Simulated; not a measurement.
# Energy cuts through the bands of monolayer CdCl₂

A single sheet of CdCl₂, cut from the crystal (space group P1), with relaxed atoms (a = 3.894 Å in the plane). On the left, the states along lines of the zone; on the right, cuts at fixed wave vector, each scaled to its own maximum. Taken from a PBEsol calculation by the program (a plane-wave cutoff of 420 eV and 8 × 8 × 1 k-points). Zero is the highest filled state on the path.

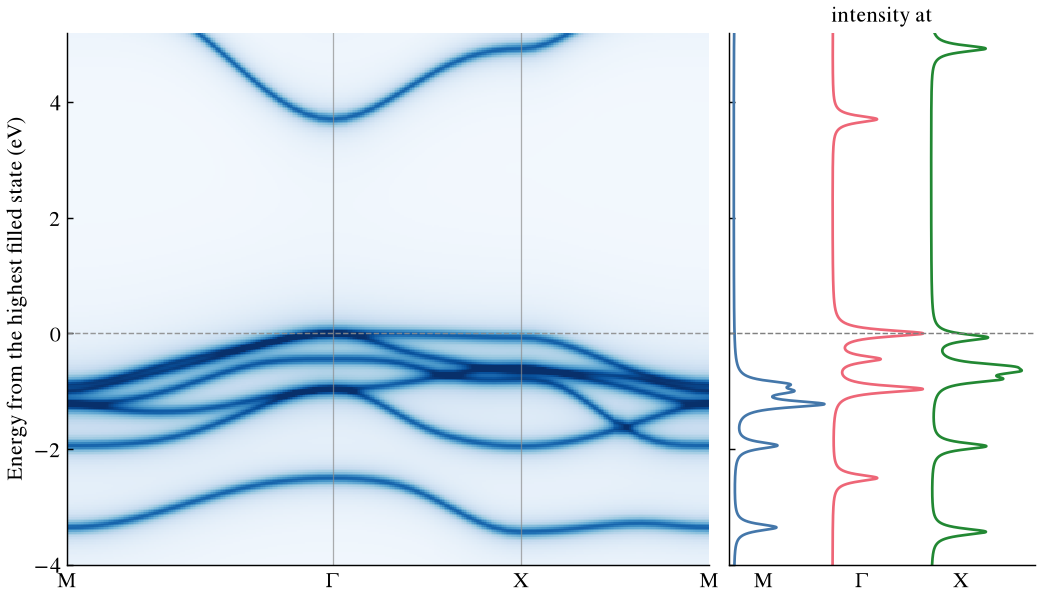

The gap on the path is 3.71 eV and direct, at Γ. The curve at X has its uppermost filled peaks at −0.07 and −0.64 eV.

For this picture levels are drawn 140 meV wide (full width at half height), and joined by number between the computed points, so a crossing can look like a narrow gap; dark means much weight. Kohn–Sham levels stand in for the energies that photoemission would measure, and matrix elements, which fade or hide some bands in a real spectrum, are left out. Photoemission itself sees only the part below zero. CdCl₂ itself normally takes another structure. Gaps from this functional are too small as a rule. Spin–orbit coupling is left out; a second run with it takes the gap on the mesh from 3.71 to 3.68 eV.

Measured cost: 12 s on 8 threads of Arm Neoverse N1, shared host (SCF, states at listed k-points, fields at the nuclei and DOS, PBEsol, CdCl2, 3 atoms, k-mesh 8×8×1, cutoff 420 eV).
